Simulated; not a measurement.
## Single-point calculation of Au

System: Au (Cmcm, 4 atoms in the cell).
Method: DFT r2SCAN, scalar-relativistic, plane waves, PAW, no spin polarisation.

The structure derives from a Materials Project entry. It belongs to a series of runs on one base structure; here: the same crystal in its conventional cell. Figures and captions count atoms from 1; the log counts them from 0 in places.

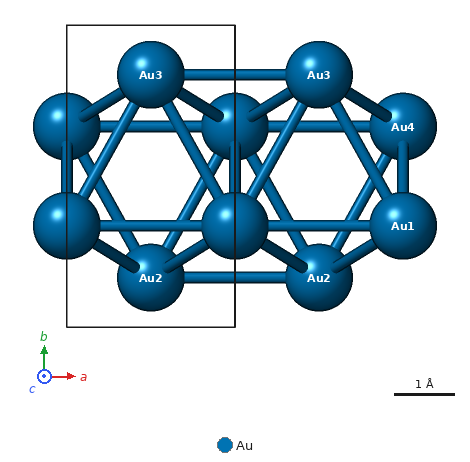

Fig. 1: The input geometry (ball-and-stick view of the cell of the calculation, repeated 2 × 1 × 1, along the c axis; atoms are numbered from 1 in the order of the input). An atom can appear more than once, as a periodic image. Near neighbours in the periodic cell (some may lie outside the picture): Au has 12 Au at 2.84 to 2.95 Å.

**The input**
```yaml
crystal:
  lattice:
    - [2.8398620083, 0.0, 0.0]
    - [0.0, 5.1014073001, 0.0]
    - [0.0, 0.0, 4.8568390331]
  atoms:
    - { symbol: Au, position: [0.0, 0.3358534948, 0.75] }
    - { symbol: Au, position: [0.5, 0.1641465052, 0.25] }
    - { symbol: Au, position: [0.5, 0.8358534948, 0.75] }
    - { symbol: Au, position: [0.0, 0.6641465052, 0.25] }
basis:
  ecutwfc: 500
kpoints:
  mp_grid: { grid: [18, 10, 12] }
hamiltonian:
  xc: r2scan
scf:
  occupations: { method: gaussian, width: 0.1 }
output:
  forces: true
  stress: true
  eigenvalues: true
```

Run on 1 thread of AMD EPYC (Zen 3), 189 GiB of memory available, shared host.

Command:
```bash
dft run input.yaml --threads 1 --pin off --max-ram 2560MiB --backend cpu --events-out ev --progress --plain --runs-dir out
```

**Log**
```
Engine: dft, x86_64-unknown-linux-gnu
Pseudopotentials: kind: paw
Pseudopotential: Au, paw, valence charge 19, recommended cutoff 500 eV (meta_gga), Au.paw
Functional definition: r2SCAN
  parameter k0 = 0.174
  parameter k1 = 0.065
  parameter a1 = 4.9479
  exchange = r2scan_x(k0 = k0, k1 = k1, a1 = a1)
  correlation = r2scan_c
Crystal: 4 atoms, lattice volume = 70.362 Å³
Basis set: ecut = 500 eV, 1781 PW (Γ), exchange–correlation on 96×160×144 points (64 copies of the dense FFT grid, shifted against one another)
Bands: 46, of which v1, the nominal top of the filled ones, is band 38 counted from 1 (37 counted from 0)
Symmetry: 16 space group operations
Space group: Cmcm (ITA 63), of the structure as read, at distance tolerance 4.1e-5 Å
k-points: 420 of 2160
Non-local potential: Au, projectors of the file, l = 0: 3, l = 1: 2, l = 2: 2, l = 3: 1
PAW form: soft (Blöchl's): semilocal exchange-correlation on the pseudo side does not see the compensation charge
PAW frozen core: Au, regenerated for the run's functional (the file was generated under x = pbe(κ = 0.804, μ = 0.2195149727645171), c = pbe(β = 0.06672455060314922))
PAW one-centre angular grid: Au, 590 points (default); XC on 160 Gauss nodes
Initial density: superposition of atomic densities (neutral atoms: chi_scale 0, normalization atom), corrected by the library's trained network
Initial wavefunctions: pseudopotential atomic-orbital guess
Functional: x = r2scan, c = r2scan; τ floored in thin density (d = 2e-4 eV/Å³)
SCF iter   1: F=—  HF=-52654.033974 eV  |F-HF|=—  |Δ(HF+E_count)|=         —  Δρ=1.48e-2  dr2=1.57e-1  dr2_τ=1.17e-2  ethr=1.77e-3  ⟨swp⟩=6.1  Hψ=64437  notcnv=0  defer=327
preconditioner: auto → Kerker (q_TF=auto, 2.764 Å⁻¹)  [metal: Δε(μ)=0.012 eV  Ē_g=11.177 eV  σ=0.100 eV  W_gap=0.07  n_scr=22 (ndim 8)  ℏωp=29.4 eV  f_vac=0.000  D(μ)=1.08/eV (n_scr^D=4)]
SCF iter   2: F=—  HF=-52654.002136 eV  |F-HF|=—  |Δ(HF+E_count)|=   3.18e-2  Δρ=5.91e-3  dr2=2.30e-2  dr2_τ=4.14e-3  ethr=2.06e-4  ⟨swp⟩=2.4  Hψ=30518  notcnv=0  defer=472
SCF iter   3: F=—  HF=-52654.003402 eV  |F-HF|=—  |Δ(HF+E_count)|=   1.27e-3  Δρ=2.13e-3  dr2=2.51e-3  dr2_τ=1.11e-4  ethr=3.03e-5  ⟨swp⟩=2.1  Hψ=25734  notcnv=0  defer=472
SCF iter   4: F=—  HF=-52654.004232 eV  |F-HF|=—  |Δ(HF+E_count)|=   8.30e-4  Δρ=6.16e-4  dr2=1.77e-4  dr2_τ=1.54e-5  ethr=3.31e-6  ⟨swp⟩=2.0  Hψ=34161  notcnv=0  defer=472
SCF iter   5: F=—  HF=-52654.004295 eV  |F-HF|=—  |Δ(HF+E_count)|=   6.30e-5  Δρ=1.71e-4  dr2=2.46e-5  dr2_τ=1.18e-6  ethr=2.32e-7  ⟨swp⟩=2.4  Hψ=30346  notcnv=0  defer=472
SCF iter   6: F=—  HF=-52654.004287 eV  |F-HF|=—  |Δ(HF+E_count)|=   8.30e-6  Δρ=3.04e-5  dr2=6.35e-7  dr2_τ=1.65e-8  ethr=3.23e-8  ⟨swp⟩=2.0  Hψ=27343  notcnv=0  defer=474
SCF iter   7: F=-52654.004287 eV  HF=-52654.004287 eV  |F-HF|=1.55e-8  |Δ(HF+E_count)|=   3.85e-7  Δρ=9.70e-6  dr2=6.89e-8  dr2_τ=6.15e-9  ethr=1.32e-10  ⟨swp⟩=9.6  Hψ=87609  notcnv=0
SCF 1 converged in 7 iterations: F = -52654.004287 eV  dr2 = 6.89e-8
  greatest PAW one-centre occupation: 1.003 electrons in one spin orbital (limit 2), on the Au atom at site 3 (counted from 0), in its partial waves of l = 0
```

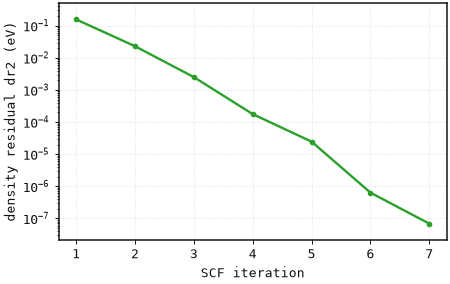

Fig. 2: Convergence of the self-consistent field: density residual dr2 against the SCF iteration. The residual falls at every step.

```
SCF converged after 7 iterations
Free energy (F): -52654.004287 eV
Harris-Foulkes:  -52654.004287 eV  (|F-HF|=1.55e-8)
Internal energy: -52653.999257 eV  (E = F + TS)
E sigma→0 (E₀):  -52654.001772 eV
Entropy (-TS):   -0.005030 eV (-1.258 meV/atom)
Fermi energy:    19.645851 eV
--- Per-component energies (eV) ---
  E_band       = -959.796002
  E_kinetic    = 2421.113420
  E_local      = -7034.797312  (includes V_loc(G=0)·N_el)
  E_nonlocal   = 303.922991
  E_hartree    = 2997.024070
  E_xc         = -871.775184
  E_vxc        = -1226.073351  (∫ρ·V_xc dr)
  E_paw        = -38925.211986  (= ΣΔE_a)
  E_vpaw       = -1501.699378  (= ΣTr[D̂ρ^β])
  E_aug_tail   = 0.002780  (compensation charges beyond the density's cutoff)
  E_vtau       = 83.665853  (kinetic-family band-sum trace: ∫τ·v_τ [+ j·A + Jᵃ·Aᵃ] dr)
  E_ewald      = -11543.572742
  E_core_change = -0.705295  (= ΣΔE_core)
  E_smearing   = -0.005030  (= −TS)
  E_closure    = -0.000000  (closes the sum)
  Σ components = -52654.004287   (vs F -52654.004287, Δ=0.00e0)
--- Forces (eV/Å), atoms counted from 1 ---
  atom   1  Au     0.00000000     0.00946241     0.00000000
  atom   2  Au    -0.00000000    -0.00946241     0.00000000
  atom   3  Au     0.00000000     0.00946241     0.00000000
  atom   4  Au     0.00000000    -0.00946241     0.00000000
  max |Σ_I F_I| component: 1.73e-18 eV/Å
--- Stress (GPa, compression-positive) ---
        0.298914      -0.000000       0.000000
       -0.000000      -0.729955       0.000000
        0.000000       0.000000       0.188308
  P = ⅓ Tr σ = -0.0809 GPa (-0.809 kbar)
--- Band table (eV; the first three rows and the last of 420) ---
  k-point 0: bands = ["-87.9003", "-87.8908", "-87.8898", "-87.8866", "-38.8575", "-38.8566", "-38.8334", "-38.7773", "-38.7465", "-38.7142", "-38.7072", "-38.7026", "-38.6991", "-38.6774", "-38.6710", "-38.6700", "9.8860", "12.2279", "12.6511", "12.7486", "13.3351", "14.6395", "14.6926", "15.0504", "15.0686", "15.1173", "15.1806", "15.2704", "15.4435", "15.8147", "15.8187", "15.9975", "17.2375", "17.2488", "17.4970", "17.5069", "17.6952", "18.8001", "19.9153", "20.9165", "22.2321", "25.4232", "26.8096", "27.0568", "31.0703", "31.3330"]
  k-point 1: bands = ["-87.9001", "-87.8910", "-87.8898", "-87.8867", "-38.8582", "-38.8543", "-38.8352", "-38.7743", "-38.7459", "-38.7139", "-38.7079", "-38.7021", "-38.6986", "-38.6778", "-38.6732", "-38.6715", "9.9442", "12.2277", "12.6650", "12.6705", "13.4343", "14.6274", "14.6815", "14.7696", "15.0329", "15.1494", "15.1622", "15.3063", "15.4261", "15.8566", "16.0433", "16.1543", "17.2262", "17.2429", "17.4255", "17.5291", "17.6925", "18.3413", "19.8804", "20.9036", "22.8008", "25.2816", "25.8335", "28.1288", "31.1812", "31.4662"]
  k-point 2: bands = ["-87.8996", "-87.8915", "-87.8896", "-87.8868", "-38.8619", "-38.8451", "-38.8400", "-38.7662", "-38.7439", "-38.7133", "-38.7099", "-38.7009", "-38.6973", "-38.6826", "-38.6791", "-38.6729", "10.1160", "12.2210", "12.5402", "12.7019", "13.6060", "14.3179", "14.5952", "14.6568", "14.9840", "15.1214", "15.2446", "15.3780", "15.4358", "15.9719", "16.1641", "16.7064", "17.1903", "17.2221", "17.2706", "17.4291", "17.5433", "17.6846", "19.7786", "20.8609", "24.0462", "24.8879", "24.9079", "29.3624", "31.5053", "31.8154"]
  k-point 419: bands = ["-87.8862", "-87.8862", "-87.8862", "-87.8862", "-38.8921", "-38.8921", "-38.8921", "-38.8921", "-38.7369", "-38.7369", "-38.7369", "-38.7369", "-38.7225", "-38.7225", "-38.7225", "-38.7225", "12.6600", "12.6600", "12.6600", "12.6600", "13.6705", "13.6705", "13.6705", "13.6705", "15.9734", "15.9734", "15.9734", "15.9734", "17.0522", "17.0522", "17.0522", "17.0522", "17.6982", "17.6982", "17.6982", "17.6982", "20.4126", "20.4126", "20.4127", "20.4127", "23.7641", "23.7641", "23.7641", "23.7641", "33.3320", "33.3320"]
```

**Results in brief**

- outcome: converged
- space group (tolerance 0.01 Å): Cmcm (63)
- electrons treated: 76
- free energy: −52654.0043 eV
- Fermi energy: 19.646 eV
- gap on the k-point mesh: none (metallic)
- pressure: −0.08 GPa
- largest force (length of the vector): 0.009 eV/Å
- wall time: 3.6 min
- peak memory: 1.3 GiB

**Remarks**

Spin–orbit coupling is left out, which matters for Au.
